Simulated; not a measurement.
# YCo5: which magnetic order is lowest, part 2 of 2

Aim: find out whether YCo5 carries moments, and which collinear order costs least.

Plane-wave spin-polarised DFT; first run at PBEsol; each input names its own settings.

So far, largest site moment (μB): step 2 (run 1 (ferro +++++)) 1.57; step 3 (run 2 (ferri +++−−)) 1.57; step 5 (order 4, typed as antiferro q=(1/2,1/2,1/2) +−+−+−+−−+) 1.15.

## (6) Order 5, typed as antiferro q=(0,0,1/2) +−+−+−+−+−

Level of this step: PBEsol; plane-wave spin-polarised DFT, collinear, default PAW files, self-consistent single point.

The density is converged from the given moments; the state reached depends on that start.

The cell is doubled to 12 atoms to hold this order.

This run holds the same structure in another cell (a 9.884 → 4.942 Å, c 6.343 → 7.952 Å, α 67.1 → 90.0°, β 38.8 → 90.0°, γ 60.0 → 120.0°).

The input, input.yaml:

```yaml
crystal:
  lattice:
    - [4.942, 0.0, 0.0]
    - [-2.471, 4.2798975455, 0.0]
    - [0.0, 0.0, 7.952]
  atoms:
    - { symbol: "Y", position: [0.0, 0.0, 0.0] }
    - { symbol: "Y", position: [0.0, 0.0, 0.5] }
    - { symbol: Co, position: [0.3333333333, 0.6666666667, 0.0], spin: 2.0 }
    - { symbol: Co, position: [0.3333333333, 0.6666666667, 0.5], spin: -2.0 }
    - { symbol: Co, position: [0.6666666667, 0.3333333333, 0.0], spin: 2.0 }
    - { symbol: Co, position: [0.6666666667, 0.3333333333, 0.5], spin: -2.0 }
    - { symbol: Co, position: [0.5, 0.0, 0.25], spin: 2.0 }
    - { symbol: Co, position: [0.5, 0.0, 0.75], spin: -2.0 }
    - { symbol: Co, position: [0.5, 0.5, 0.25], spin: 2.0 }
    - { symbol: Co, position: [0.5, 0.5, 0.75], spin: -2.0 }
    - { symbol: Co, position: [0.0, 0.5, 0.25], spin: 2.0 }
    - { symbol: Co, position: [0.0, 0.5, 0.75], spin: -2.0 }
magnetization:
  spin_polarized: true
kpoints:
  mp_grid: { grid: [10, 10, 5] }
hamiltonian:
  xc: pbesol
scf:
  occupations: { method: fermi_dirac, width: 0.1 }
  lower_state_search: "off"
checkpoint:
  write: ground.run
  compress: false
  write_wavefunctions: false
  write_every: 100000
```

Started as:

```sh
dft run input.yaml --threads 4 --pin off --max-ram 15360MiB --backend cpu --events-out ev --progress --plain --runs-dir out
```

Numbers of over 12 decimals in the logs are rounded to 6 here.

What it wrote:

```text
[...]
Crystal: 12 atoms, lattice volume = 168.195 Å³
Basis set: ecut = 420 eV, 3297 PW (Γ)
Bands: 128, of which v1, the nominal top of the filled ones, is band 96 counted from 1 (95 counted from 0)
Symmetry: 12 space group operations
[...]
k-points: 42 of 500 (time reversal used)
[...]
Starting moments: Σ|m| = 20 μB on 10 of 12 sites
[...]
Free energy (F): -58520.264956 eV
[...]
Internal energy: -58519.498740 eV  (E = F + TS)
E sigma→0 (E₀):  -58519.881848 eV
Entropy (-TS):   -0.766216 eV (-63.851 meV/atom)
Fermi energy:    15.335288 eV
[...]
[key lines of the parts left out:]
SCF converged after 22 iterations
Magnetization: 0.0000 μB (96.0000 up, 96.0000 down)
```

Wall time 37 s (4 threads of Arm Neoverse V2, shared host); peak memory 1.4 GiB.

The run ends antiferromagnetic, with moments up to 1.28 μB, 74.5 meV an atom above the first run in free energy.

## (7) Order 6, typed as antiferro q=(0,0,1/2) +−+−+−+−−+

The cell is doubled to 12 atoms to hold this order.

input.yaml, as its differences from that of step 6:

```diff
@@ -16,4 +16,4 @@
     - { symbol: Co, position: [0.5, 0.5, 0.75], spin: -2.0 }
-    - { symbol: Co, position: [0.0, 0.5, 0.25], spin: 2.0 }
-    - { symbol: Co, position: [0.0, 0.5, 0.75], spin: -2.0 }
+    - { symbol: Co, position: [0.0, 0.5, 0.25], spin: -2.0 }
+    - { symbol: Co, position: [0.0, 0.5, 0.75], spin: 2.0 }
 magnetization:
```

What it wrote:

```text
Engine: dft, aarch64-unknown-linux-gnu
Pseudopotentials: kind: paw
Pseudopotential: Y, paw, valence charge 11, recommended cutoff 420 eV (normal), Y.paw
Pseudopotential: Co, paw, valence charge 17, recommended cutoff 420 eV (normal), Co.paw
Functional definition: PBEsol
  exchange = pbesol_x
  correlation = pbesol_c
Crystal: 12 atoms, lattice volume = 168.195 Å³
Basis set: ecut = 420 eV, 3297 PW (Γ)
Bands: 128, of which v1, the nominal top of the filled ones, is band 96 counted from 1 (95 counted from 0)
Symmetry: 4 space group operations
[...]
SCF iter  67: F=—  HF=-58520.264956 eV  |F-HF|=—  |Δ(HF+E_count)|=   7.90e-4  Δρ=5.94e-4 (↑5.94e-4 ↓5.94e-4)  dr2=1.10e-3  dr2_m=2.88e-4  M=0.000 μB ∫|m|=13.167 μB  ethr=5.21e-7  ⟨swp⟩=4.0  Hψ=52996  notcnv=0
SCF iter  68: F=—  HF=-58520.264955 eV  |F-HF|=—  |Δ(HF+E_count)|=   1.60e-6  Δρ=1.02e-4 (↑1.02e-4 ↓1.02e-4)  dr2=1.48e-5  dr2_m=1.07e-5  M=0.000 μB ∫|m|=13.158 μB  ethr=5.21e-7  ⟨swp⟩=3.0  Hψ=36586  notcnv=0
SCF iter  69: F=—  HF=-58520.264957 eV  |F-HF|=—  |Δ(HF+E_count)|=   1.78e-6  Δρ=1.32e-5 (↑1.32e-5 ↓1.32e-5)  dr2=2.02e-7  dr2_m=1.33e-7  M=0.000 μB ∫|m|=13.154 μB  ethr=7.70e-9  ⟨swp⟩=2.0  Hψ=29156  notcnv=0
```

The job ended after 12 min (4 threads; peak memory 6.2 GiB).

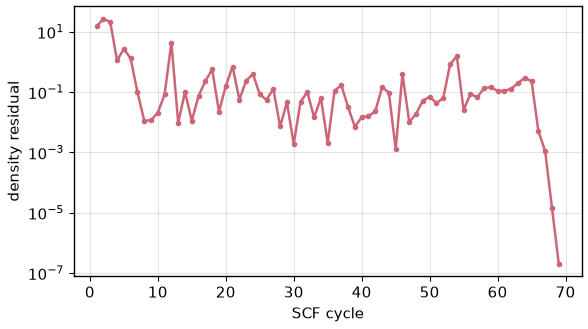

Residual by cycle in this run.

The run was cut off at its time limit.

After 69 cycles the residual stands at 2.0e-7.

## (8) Ranking

Lowest of the starts tried; no proof of the ground state; «order kept» is no where a typed moment turned over or fell under 0.15 μB. Ranking, by row:

| typed order | final state | order kept | energy over the lowest (meV an atom) | energy (meV a magnetic atom) | largest moment (μB) | net moment (μB a cell) | atoms |
| --- | --- | --- | --- | --- | --- | --- | --- |
| ferri +++-- | ferromagnetic | no | 0 | 0 | 1.572 | 7.136 | 6 |
| ferro +++++ | ferromagnetic | yes | 0 | 0 | 1.572 | 7.136 | 6 |
| antiferro q=(0,0,1/2) +-+-+-+-+- | antiferromagnetic | yes | 74.55 | 89.46 | 1.285 | 0 | 12 |
| antiferro q=(1/2,1/2,1/2) +-+-+-+--+ | antiferromagnetic | yes | 96.39 | 115.7 | 1.149 | 0 | 12 |

## (9) Results

```json
{
 "lowest state found": "ferromagnetic (typed ferri +++−−)",
 "largest site moment in that state": "1.57 μB",
 "net moment a cell in that state": "7.14 μB",
 "next state": "antiferromagnetic, 89.5 meV a magnetic atom higher"
}
```

**Reading.** Of the runs that finished, the ferromagnetic state from the start «ferri +++−−» lies lowest, with moments up to 1.57 μB, 89 meV a magnetic atom below the next, an antiferromagnetic state. 1 of 4 starts lost or turned typed moments, so their energies belong to the state reached, not the one typed. Not in the ranking, since the run did not finish: «antiferro q=(0,1/2,0) +−+−+−−+−+» and «antiferro q=(0,0,1/2) +−+−+−+−−+».

Caveats: Only free energies at a smearing of 0.1 eV are compared; with states at the Fermi level the differences shift at zero width. Only the starts of this study were tried, which is no proof of the ground state: further patterns and wavevectors are not in the ranking. The cell is a database entry; whether it is the phase that this substance takes at low temperature was not checked, so the results belong to this structure alone. The program's own search for lower states was off in the run that this rests on.

[Logs and program files are shortened in this print: banners, set-up blocks, solver, clock and traceback lines can be left out without a mark of their own.]

[Logs are printed without paths, hosts, clocks, repeated set-up lines and the standing remarks that a program may print on its own settings, such as how far it seeks lower states.]

[Hosts, paths, dates, database ids (printed as entryN), source tags and the programs' standing remarks are cut or masked in the printed files.]

[Where a cell is said to come from a database of computed structures, the database is the Materials Project.]
